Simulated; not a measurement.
Run report: ZnCd2S3, geometry relaxation

The run: geometry relaxation of ZnCd2S3 (I-4m2, 6 atoms in the cell). Method and program: DFT PBE, scalar-relativistic, plane waves, PAW, no spin polarisation.

The structure was made by a generator, so it may or may not be a known phase.

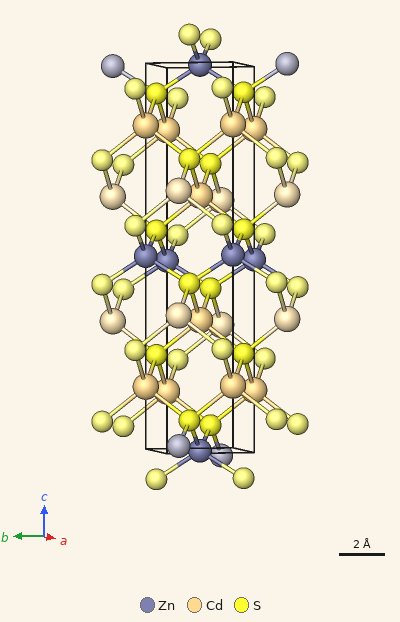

Fig. 1: The input geometry (ball-and-stick view of the cell 2 times as large as that of the calculation, set on its symmetry axes, seen at an oblique angle; neighbours outside the cell are drawn fainter).

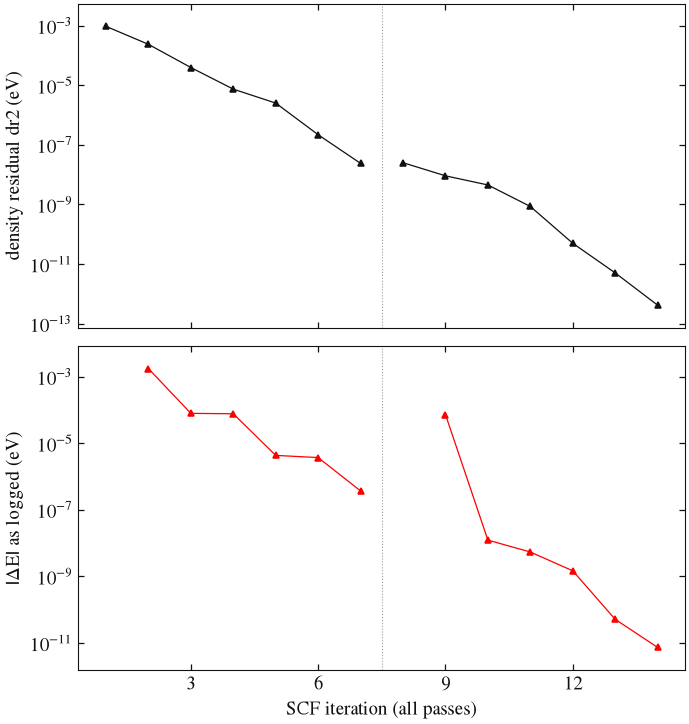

Fig. 2: Convergence of the self-consistent field: density residual dr2 and size of the energy change against the SCF iteration. The dotted lines part the SCF passes of the relaxation: geometry steps, rejected trials and re-solves on a re-selected basis. The passes take 7 and 7 iterations.

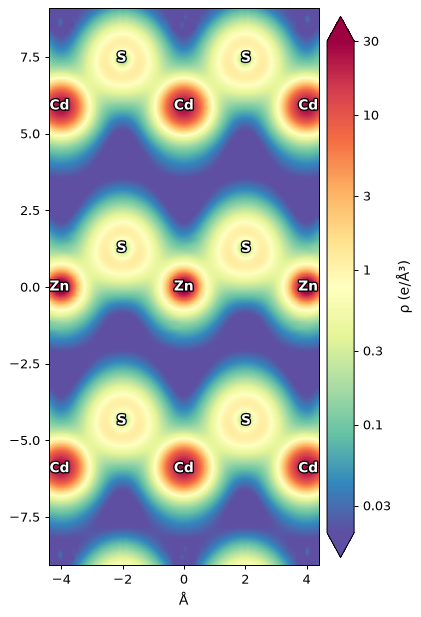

Fig. 3: Valence charge density (pseudo) on the (010) plane of the conventional cell. The section cuts through Zn, Cd and S sites. Zn–S (2.39 Å): ρ at the midpoint is about 0.47 e/Å³. Cd–S (2.55 Å): ρ at the midpoint is about 0.4 e/Å³. Away from the nuclei the density in this plane falls to 0.004 e/Å³ at its lowest. In a PAW calculation such maps are meaningful between the atoms, not at the nuclei.

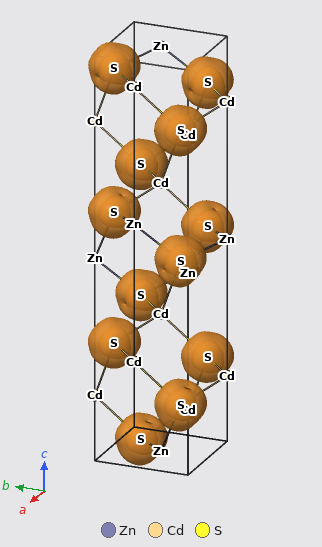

Fig. 4: Isosurface of the ELF at 0.8 (orange), seen at an oblique angle. Core shells and regions of very low density are left out. Sticks mark near contacts. The outline is the cell set on symmetry axes. Profiles from the grid: Zn–S (2.39 Å): the ELF is about 0.55 at the midpoint. Cd–S (2.55 Å): the ELF is about 0.30 at the midpoint.

The input that produced these results follows, with the program's output.

**The input**
```yaml
crystal:
  lattice:
    - [-2.0277318956, 2.0277318956, 8.7320498127]
    - [2.0277318956, -2.0277318956, 8.7320498127]
    - [2.0277318956, 2.0277318956, -8.7320498127]
  atoms:
    - { symbol: Zn, position: [0.5, 0.5, 0.0] }
    - { symbol: Cd, position: [0.8385711546, 0.8385711546, 0.0] }
    - { symbol: Cd, position: [0.1614288454, 0.1614288454, 0.0] }
    - { symbol: S, position: [0.5725127065, 0.0725127065, 0.5] }
    - { symbol: S, position: [0.25, 0.75, 0.5] }
    - { symbol: S, position: [0.9274872935, 0.4274872935, 0.5] }
basis:
  ecutwfc: 420
kpoints:
  mp_grid: { grid: [10, 10, 10] }
hamiltonian:
  xc: pbe
scf:
  occupations: { method: fixed }
output:
  forces: true
  stress: true
  eigenvalues: true
  write_density: true
  write_potential: true
  elf: true
  volumetric_format: npy
relax:
  adjacent_minimum: "off"
  f_tol: 0.001
  max_steps: 60
  cell: { stress_tol: 0.01 }
```

Launched with:
```bash
dft run input.yaml --threads 1 --pin off --max-ram 2560MiB --backend cpu --events-out ev --progress --plain --runs-dir out
```

**What the program printed**
```
basis.fft_grid_basis auto: the FFT boxes are laid along the combinations [[1, -1, 0], [0, 1, 0], [1, 0, 1]] of the cell's own vectors, 5.735, 9.191 and 4.055 Å long. The dense box has 40×64×30 points. Along the cell's own vectors, as sized, it would have 64×64×64, 3.41 times as many. Of the 8 symmetry operations that the crystal satisfies within crystal.symmetry.tolerance (time reversal apart; of a slab, those that keep its plane) the dense box along the cell's own vectors carries 8, and the one as laid loses 7 of those. basis.fft_grid_basis: typed keeps the cell's own vectors: state it where this run's energies or levels are differenced outside the engine with another run's, or held beside a run that keeps those vectors. Those combinations have planes normal to reciprocal vector 3, as the cell's own vectors have. Each planar average written beside output.write_density, output.write_potential has a row for each plane of the box: 30. The volumetric files lie along those combinations, not along the cell's own vectors: a cube or XSF file states them, and fields.json those of NumPy files.
Engine: dft, x86_64-unknown-linux-gnu
Pseudopotentials: kind: paw
Pseudopotential: Zn, paw, valence charge 12, recommended cutoff 420 eV (normal), Zn.paw
Pseudopotential: Cd, paw, valence charge 20, recommended cutoff 420 eV (normal), Cd.paw
Pseudopotential: S, paw, valence charge 6, recommended cutoff 420 eV (normal), S.paw
Functional definition: PBE
  parameter kappa = 0.804
  parameter beta = 0.06672455060314922
  exchange = pbe_x(kappa = kappa, mu = beta*pi^2/3)
  correlation = pbe_c(beta = beta)
Crystal: 6 atoms, lattice volume = 143.614 Å³
Basis set: ecut = 420 eV, 2809 PW (Γ), FFT grids on a1−a2, a2, a1+a3, exchange–correlation on 80×128×60 points (8 copies of the dense FFT grid, shifted against one another)
Bands: 42, of which v1, the nominal top of the filled ones, is band 35 counted from 1 (34 counted from 0)
Symmetry: 8 space group operations
Space group: I-4m2 (ITA 119), of the structure as read, at distance tolerance 5.2e-5 Å
k-points: 102 of 1000 (time reversal used)
Non-local potential: Zn, projectors of the file, l = 0: 2, l = 1: 2, l = 2: 3, l = 3: 1
Non-local potential: Cd, projectors of the file, l = 0: 3, l = 1: 2, l = 2: 2, l = 3: 1
Non-local potential: S, projectors of the file, l = 0: 2, l = 1: 2, l = 2: 2
PAW form: soft (Blöchl's): semilocal exchange-correlation on the pseudo side does not see the compensation charge
PAW one-centre angular grid: Zn, 590 points (default); XC on 64 Gauss nodes
PAW one-centre angular grid: Cd, 590 points (default); XC on 64 Gauss nodes
PAW one-centre angular grid: S, 110 points (default); XC on 64 Gauss nodes
Initial density: superposition of atomic densities (neutral atoms: chi_scale 0, normalization atom), corrected by the library's trained network
Initial wavefunctions: pseudopotential atomic-orbital guess
Functional: x = pbe(κ = 0.804, μ = 0.2195149727645171), c = pbe(β = 0.06672455060314922)
SCF iter   1: F=—  HF=-22538.297837 eV  |F-HF|=—  |Δ(HF+E_count)|=         —  Δρ=6.19e-4  dr2=9.38e-4  ethr=1.77e-3  ⟨swp⟩=5.0  Hψ=13577  notcnv=0  defer=493
preconditioner: auto → Resta (q_TF=auto, 2.420 Å⁻¹)  ε∞=5.4  [insulator: Δε(μ)=1.225 eV  Ē_g=10.915 eV  n_scr=42 (ndim 8)  ℏωp=22.8 eV  f_vac=0.107  ε∞_Penn≈5.4]
SCF iter   2: F=—  HF=-22538.299579 eV  |F-HF|=—  |Δ(HF+E_count)|=   1.74e-3  Δρ=3.65e-4  dr2=2.34e-4  ethr=1.34e-6  ⟨swp⟩=2.9  Hψ=9757  notcnv=0  defer=510
SCF iter   3: F=—  HF=-22538.299658 eV  |F-HF|=—  |Δ(HF+E_count)|=   7.86e-5  Δρ=1.83e-4  dr2=3.90e-5  ethr=3.35e-7  ⟨swp⟩=2.0  Hψ=6834  notcnv=0  defer=504
SCF iter   4: F=—  HF=-22538.299734 eV  |F-HF|=—  |Δ(HF+E_count)|=   7.64e-5  Δρ=7.26e-5  dr2=7.34e-6  ethr=5.57e-8  ⟨swp⟩=2.0  Hψ=5534  notcnv=0  defer=266
SCF iter   5: F=—  HF=-22538.299739 eV  |F-HF|=—  |Δ(HF+E_count)|=   4.29e-6  Δρ=3.54e-5  dr2=2.50e-6  ethr=1.05e-8  ⟨swp⟩=2.0  Hψ=5305  notcnv=0  defer=290
SCF iter   6: F=—  HF=-22538.299742 eV  |F-HF|=—  |Δ(HF+E_count)|=   3.69e-6  Δρ=9.88e-6  dr2=2.17e-7  ethr=3.57e-9  ⟨swp⟩=2.0  Hψ=6815  notcnv=0  defer=354
SCF iter   7: F=-22538.299743 eV  HF=-22538.299743 eV  |F-HF|=2.15e-8  |Δ(HF+E_count)|=   3.67e-7  Δρ=3.77e-6  dr2=2.37e-8  ethr=1.43e-10  ⟨swp⟩=15.0  Hψ=32943  notcnv=0
SCF 1 converged in 7 iterations: F = -22538.299743 eV  dr2 = 2.37e-8
  greatest PAW one-centre occupation: 1.000 electrons in one spin orbital (limit 2), on the Cd atom at site 2 (counted from 0), in its partial waves of l = 0
relax step   1: F+E_penalty+E_count = -22538.29974277 eV  Δ(F+E_penalty+E_count) = +0.000e0 eV  max|allowed force component| = 3.999e-4 eV/Å  Δτ_max = 0.0000 Å  P = -0.002 GPa  Ω = 143.614 Å³  (7 SCF iters, dr2 threshold 1.00e-7 eV, accepted)
Initial density: handed on by an earlier stage of this run
Initial wavefunctions: pseudopotential atomic-orbital guess (no wavefunctions were taken with the density)
iter 1 solved again at ethr=1.10e-7 eV; its pass at ethr=3.10e-3 eV (dr2=7.69e-5 eV) is discarded
SCF iter   1: F=—  HF=-22538.299670 eV  |F-HF|=—  |Δ(HF+E_count)|=         —  Δρ=4.10e-6  dr2=2.50e-8  ethr=1.10e-7  ⟨swp⟩=3.0  Hψ=24997  notcnv=0  defer=510
eigensolver tolerance schedule: the retry pair's looser diagonalisation over-reported the residual by 3073.50 of it (diagonalisation noise at 0.12 of the residual, at the tolerance the schedule requests for it); recorded, not acted on — ethr = c·dr2/N_el stays at c = 1.0e-1
preconditioner: auto → Resta (q_TF=auto, 2.420 Å⁻¹)  ε∞=5.4  [insulator: Δε(μ)=1.232 eV  Ē_g=10.909 eV  n_scr=42 (ndim 8)  ℏωp=22.8 eV  f_vac=0.105  ε∞_Penn≈5.4]
SCF iter   2: F=—  HF=-22538.299743 eV  |F-HF|=—  |Δ(HF+E_count)|=   7.25e-5  Δρ=1.94e-6  dr2=9.07e-9  ethr=3.57e-11  ⟨swp⟩=2.4  Hψ=7729  notcnv=0  defer=461
SCF iter   3: F=—  HF=-22538.299743 eV  |F-HF|=—  |Δ(HF+E_count)|=   1.22e-8  Δρ=1.81e-6  dr2=4.48e-9  ethr=1.30e-11  ⟨swp⟩=2.0  Hψ=5656  notcnv=0  defer=461
SCF iter   4: F=—  HF=-22538.299743 eV  |F-HF|=—  |Δ(HF+E_count)|=   5.37e-9  Δρ=5.31e-7  dr2=8.51e-10  ethr=6.40e-12  ⟨swp⟩=2.0  Hψ=5870  notcnv=0  defer=461
SCF iter   5: F=—  HF=-22538.299743 eV  |F-HF|=—  |Δ(HF+E_count)|=   1.46e-9  Δρ=1.60e-7  dr2=4.95e-11  ethr=1.22e-12  ⟨swp⟩=2.0  Hψ=6863  notcnv=0  defer=461
SCF iter   6: F=—  HF=-22538.299743 eV  |F-HF|=—  |Δ(HF+E_count)|=  5.09e-11  Δρ=5.88e-8  dr2=5.02e-12  ethr=1.00e-12  ⟨swp⟩=1.2  Hψ=4129  notcnv=0  defer=461
SCF iter   7: F=-22538.299743 eV  HF=-22538.299743 eV  |F-HF|=7.28e-12  |Δ(HF+E_count)|=  7.28e-12  Δρ=1.36e-8  dr2=4.15e-13  ethr=1.00e-12  ⟨swp⟩=11.5  Hψ=22291  notcnv=0
SCF 2 converged in 7 iterations: F = -22538.299743 eV  dr2 = 4.15e-13
relax step   2: F+E_penalty+E_count = -22538.29974278 eV  Δ(F+E_penalty+E_count) = -1.171e-8 eV  max|allowed force component| = 4.057e-4 eV/Å  Δτ_max = 0.0000 Å  P = -0.002 GPa  Ω = 143.614 Å³  stress off target by 3.30e-3 GPa  SCF on the basis re-selected at this cell (its energy is not comparable with the rows above)  (7 SCF iters)
basis re-selected at this cell: Δ(F+E_penalty+E_count) = -1.171e-8 eV, ΔP = +0.000 GPa vs the last step (what re-selecting the basis moved, of the pressure what is left beyond the Pulay correction that the steps carried, after the strain that the cell walked since its last selection, with what the two solves' SCF thresholds leave and, on support functions, any second-order correction that the steps lacked; it is no measure of the basis error at this ecutwfc). This SCF's stress stands 3.30e-3 GPa from its target on what of the cell is left free (relax.cell.stress_tol is 1.00e-2 GPa) and its largest allowed force component is 4.06e-4 eV/Å (relax.f_tol is 1.00e-3 eV/Å): within both
SCF converged after 7 iterations
Free energy (F): -22538.299743 eV
Harris-Foulkes:  -22538.299743 eV  (|F-HF|=7.28e-12)
Internal energy: -22538.299743 eV  (E = F + TS)
E sigma→0 (E₀):  -22538.299743 eV
Fermi energy:    6.150149 eV
--- Per-component energies (eV) ---
  E_band       = -1036.535704
  E_kinetic    = 1459.336329
  E_local      = -10264.565873  (includes V_loc(G=0)·N_el)
  E_nonlocal   = 767.726290
  E_hartree    = 4625.721327
  E_xc         = -780.734447
  E_vxc        = -755.815161  (∫ρ·V_xc dr)
  E_paw        = -11797.018160  (= ΣΔE_a)
  E_vpaw       = -1494.659586  (= ΣTr[D̂ρ^β])
  E_aug_tail   = -0.000318  (compensation charges beyond the density's cutoff)
  E_ewald      = -6548.764891
  E_smearing   = -0.000000  (= −TS)
  E_closure    = -0.000000  (closes the sum)
  Σ components = -22538.299743   (vs F -22538.299743, Δ=0.00e0)
--- Forces (eV/Å), atoms counted from 1 ---
  atom   1  Zn     0.00000000     0.00000000    -0.00000000
  atom   2  Cd     0.00000000    -0.00000000    -0.00040574
  atom   3  Cd     0.00000000     0.00000000     0.00040574
  atom   4  S     -0.00000000     0.00000000     0.00018513
  atom   5  S     -0.00000000     0.00000000    -0.00000000
  atom   6  S     -0.00000000    -0.00000000    -0.00018513
  max |Σ_I F_I| component: 2.78e-17 eV/Å
--- Stress (GPa, compression-positive) ---
       -0.001411       0.000000       0.000000
        0.000000      -0.001411       0.000000
        0.000000       0.000000      -0.003304
  P = ⅓ Tr σ = -0.0020 GPa (-0.020 kbar)
--- Band table (eV; the first three rows and the last of 102) ---
  k-point 0: bands = ["-95.1375", "-95.1375", "-56.2188", "-56.2188", "-56.2132", "-56.2132", "-56.1963", "-56.1960", "-6.2921", "-5.7634", "-5.6246", "-1.4249", "-1.4249", "-1.4208", "-1.2742", "-1.2742", "-1.2055", "-1.1974", "-1.0665", "-1.0442", "-1.0138", "0.1252", "0.1252", "0.2191", "0.2990", "0.4504", "2.9096", "2.9722", "4.4298", "4.4298", "4.9095", "4.9095", "6.0207", "6.1501", "6.1501", "7.3816", "10.0285", "10.0441", "10.3527", "10.7813", "12.6489", "12.6507"]
  k-point 1: bands = ["-95.1375", "-95.1375", "-56.2189", "-56.2188", "-56.2133", "-56.2133", "-56.1963", "-56.1960", "-6.2248", "-5.7412", "-5.6147", "-1.4192", "-1.4177", "-1.4001", "-1.3010", "-1.2425", "-1.1726", "-1.1496", "-1.0586", "-1.0304", "-1.0094", "0.1158", "0.1336", "0.2796", "0.3109", "0.4390", "2.7402", "2.8012", "4.2777", "4.3847", "4.8450", "4.8511", "5.3937", "5.8533", "5.9456", "8.2247", "10.3392", "10.4038", "10.8593", "10.9404", "12.1633", "12.9059"]
  k-point 2: bands = ["-95.1375", "-95.1375", "-56.2190", "-56.2189", "-56.2134", "-56.2133", "-56.1962", "-56.1961", "-6.0440", "-5.6838", "-5.5908", "-1.3815", "-1.3787", "-1.3665", "-1.3101", "-1.1609", "-1.1131", "-1.0940", "-1.0742", "-1.0667", "-0.8620", "0.1266", "0.1699", "0.3404", "0.4042", "0.4057", "2.4173", "2.4380", "3.8410", "4.0332", "4.3326", "4.8971", "4.9163", "5.3844", "5.4964", "9.3638", "10.7973", "10.9135", "11.3033", "11.6214", "11.8867", "12.8112"]
  k-point 101: bands = ["-95.1375", "-95.1375", "-56.2188", "-56.2188", "-56.2132", "-56.2132", "-56.1963", "-56.1960", "-6.2256", "-5.9393", "-5.5173", "-1.4726", "-1.4263", "-1.4263", "-1.2733", "-1.2733", "-1.2330", "-1.1310", "-1.0437", "-1.0239", "-1.0143", "0.1283", "0.1283", "0.2669", "0.3269", "0.4504", "2.0832", "4.2136", "4.2136", "4.5691", "4.5915", "5.5123", "5.5123", "5.7264", "5.7264", "8.9184", "9.0344", "9.8235", "10.2825", "11.5837", "11.7140", "13.3279"]
--- Relaxed structure (1 steps of the walk, 1 accepted, 1 SCFs on fresh bases) ---
  F+E_penalty+E_count = -22538.29974278 eV   max|allowed force component| = 4.057e-4 eV/Å   (the final SCF, on the basis selected at the relaxed cell)
  cell:  # Å, volume = 143.6142 Å³
    - [-2.0277318956, 2.0277318956, 8.7320498127]
    - [2.0277318956, -2.0277318956, 8.7320498127]
    - [2.0277318956, 2.0277318956, -8.7320498127]
  atoms:
    - { symbol: Zn, position: [0.49999999999999994, 0.49999999999999994, 0.0] }
    - { symbol: Cd, position: [0.8385711545999999, 0.8385711545999999, 0.0] }
    - { symbol: Cd, position: [0.1614288454, 0.1614288454, 0.0] }
    - { symbol: S, position: [0.5725127065, 0.07251270650000001, 0.49999999999999994] }
    - { symbol: S, position: [0.25, 0.7499999999999998, 0.4999999999999999] }
    - { symbol: S, position: [0.9274872935, 0.4274872934999999, 0.5000000000000001] }
```

**Trajectory as extended XYZ (Å, eV, eV/Å), 2 frames, from step=1 to step=2**
```
6
Lattice="-2.0277 2.0277 8.7320 2.0277 -2.0277 8.7320 2.0277 2.0277 -8.7320" Properties=species:S:1:pos:R:3:forces:R:3 step=1 energy=-22538.29974 pressure_GPa=-0.00
Zn    0.0000    0.0000    8.7320    0.0000   0.0000   0.0000
Cd    0.0000    0.0000   14.6449    0.0000   0.0000  -0.0004
Cd    0.0000    0.0000    2.8192    0.0000   0.0000   0.0004
S     0.0000    2.0277    1.2664    0.0000   0.0000   0.0002
S     2.0277    0.0000    4.3660    0.0000   0.0000   0.0000
S     0.0000    2.0277    7.4657    0.0000   0.0000  -0.0002
6
Lattice="-2.0277 2.0277 8.7320 2.0277 -2.0277 8.7320 2.0277 2.0277 -8.7320" Properties=species:S:1:pos:R:3:forces:R:3 step=2 energy=-22538.29974 pressure_GPa=-0.00
Zn    0.0000    0.0000    8.7320    0.0000   0.0000   0.0000
Cd    0.0000    0.0000   14.6449    0.0000   0.0000  -0.0004
Cd    0.0000    0.0000    2.8192    0.0000   0.0000   0.0004
S     0.0000    2.0277    1.2664    0.0000   0.0000   0.0002
S     2.0277    0.0000    4.3660    0.0000   0.0000   0.0000
S     0.0000    2.0277    7.4657    0.0000   0.0000  -0.0002
```

**Summary**

```tsv
quantity	value
outcome	converged
space group (tolerance 0.01 Å)	I-4m2 (119)
electrons treated	70
free energy	−22538.2997 eV
Fermi energy	6.150 eV
gap on the k-point mesh	1.23 eV
pressure	0.00 GPa
final volume	143.61 Å³
largest force (length of the vector) at the end	under 0.001 eV/Å
final cell	a = 9.191 Å, b = 9.191 Å, c = 9.191 Å, α = 154.51°, β = 154.51°, γ = 36.36°
hardware	1 thread of Intel Xeon @ 2.50GHz (Skylake/Cascade Lake), 128 GiB of memory available, shared host
wall time	2.5 min
peak memory	0.76 GiB
```
